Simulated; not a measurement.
# How the lattice of Mg takes up heat

Mg, cubic, space group Fm3̄m (No. 225); a = 4.493 Å. The phonons behind the curve were computed with PBEsol from force constants that density-functional perturbation theory gave on 4 × 4 × 4 wavevectors (a plane-wave cutoff of 420 eV and 16 × 16 × 16 k-points), at the computed lattice constants.

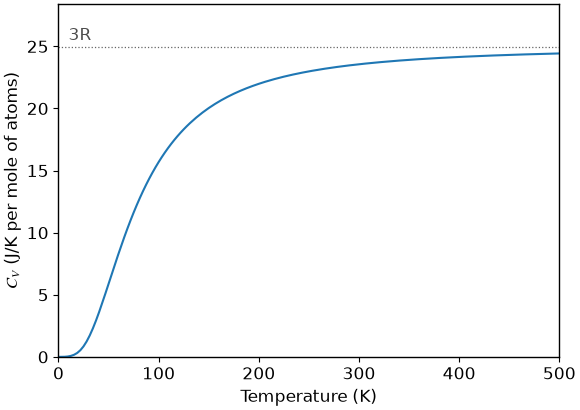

At 300 K the heat capacity is 23.6 J/K per mole of atoms, 94 % of the classical 3R = 24.9. Half of 3R is reached at 80 K and 90 % at 219 K. The highest phonon frequency is 244 cm⁻¹, which corresponds to 351 K: far below that temperature the stiffest modes are hardly excited. All of this is harmonic, at constant volume.

Mg normally takes another structure (P6₃/mmc).

The underlying crystal structure is not the ambient form of Mg, or its cell was measured under non-ambient conditions.

The run (DFPT phonons, PBEsol, Mg, 1 atom, k-mesh 16×16×16, cutoff 420 eV, q-mesh 4×4×4) took 58 s on 4 threads of Arm Neoverse V2, shared host.
